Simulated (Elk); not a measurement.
## FePt3 (Isoferroplatinum): magneto-optical Kerr spectrum: self-consistent run

Elk 11.2.3 (patched build); PBE; all-electron APW+lo, Dirac cores, scalar-relativistic bands with second-variational spin-orbit coupling.

In a ferromagnet the Kerr effect comes from exchange splitting and spin–orbit coupling together. The parallel order is imposed here; no other order was tried.

In this input [111] lies along z, the axis of the moments and of the light.

The last three numbers of an atom's line are a seed field in its sphere. It points against the wanted moment and shrinks by the factor reducebf each loop.

Contents of elk.in:

```
tasks
  0
  15

xctype
  20

rgkmax
  7.5

nempty
  14

swidth
  0.005

reducebf
  0.5

epsengy
  1e-05

maxscl
  100

lmaxi
  3

spinpol
  .true.

spinorb
  .true.

cmagz
  .true.

sppath
  './'

avec
  5.75882834196 -1.54307340359 4.21575493839
  -1.54307340359 5.75882834196 4.21575493839
  -4.21575493839 -4.21575493839 4.21575493839

atoms
  2
  'Fe.in'
  1
  0.0000000000 0.0000000000 0.0000000000   0.000000 0.000000 -0.210000
  'Pt.in'
  3
  0.0000000000 0.5000000000 0.5000000000   0.000000 0.000000 0.000000
  0.5000000000 0.0000000000 0.5000000000   0.000000 0.000000 0.000000
  0.5000000000 0.5000000000 0.0000000000   0.000000 0.000000 0.000000

ngridk
  6 6 6
```

Started as:

```
OMP_NUM_THREADS=4 elk
```

Before running it: what should come out for the moment between the spheres, orbital moment <L> in the sphere and spin moment in the muffin-tin sphere?

The site moments add up to 4.11 μB, near the cell's 4.09 μB; the space between the atoms is polarised against them. Symmetry leaves 2 kinds of site among the 4 atoms, and equivalent atoms carry values of equal size.

Spin moment in the muffin-tin sphere by atom:

```
atom  spin moment in the muffin-tin sphere (μB)
 Fe1                                       3.20
 Pt2                                       0.31
 Pt3                                       0.31
 Pt4                                       0.31
```

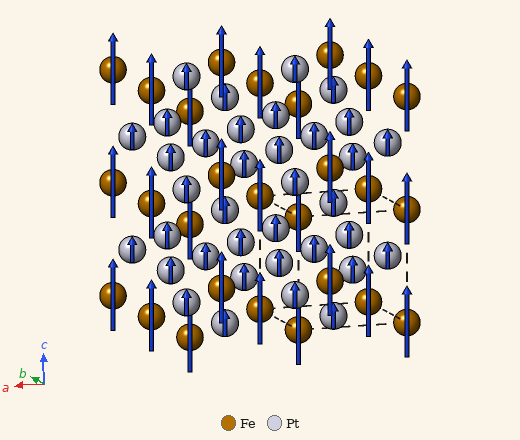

Spin moment in the muffin-tin sphere as arrows, the longest 3.20 μB. Up and down stand for the sign. Arrows give size and sign along the axis of quantisation, drawn up and down the page. Each arrow also spans its atom, so small moments look longer than they are. 2×2×2 cells are drawn. Some periodic images of atoms are drawn too.

This step gave:

| Property | Result |
| --- | --- |
| moment between the spheres | -0.02876 μB |
| magnetization | 4.086 μB |
| final state | ferromagnetic |

Orbital moment <L> in the sphere by atom:

```
atom   x (μB)   y (μB)  z (μB)    size
 Fe1   0.0000   0.0000  0.0641  0.0641
 Pt2   0.0034  -0.0009  0.0441  0.0442
 Pt3  -0.0009   0.0034  0.0441  0.0442
 Pt4  -0.0025  -0.0025  0.0441  0.0442
```

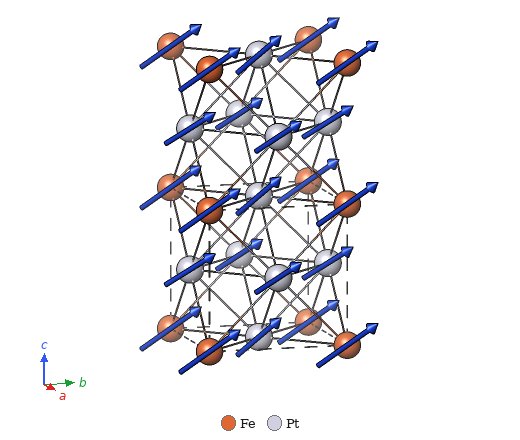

Orbital moment <L> in the sphere as arrows, the longest 0.0641 μB. 1×1×2 cells are drawn.

Measured cost: 11 min on 4 threads of Arm Neoverse V1, shared host (Elk, PBE, LAPW, spin-orbit, FePt3, 4 atoms, k-mesh 6×6×6).

[Logs and program files are shortened in this print: banners, set-up blocks, solver, clock and traceback lines can be left out without a mark of their own.]

[Logs are printed without paths, hosts, clocks, repeated set-up lines and the standing remarks that a program may print on its own settings, such as how far it seeks lower states.]

[Hosts, paths, dates, database ids (printed as entryN), source tags and the programs' standing remarks are cut or masked in the printed files.]

[Where a cell is said to come from a database of computed structures, the database is the Materials Project.]
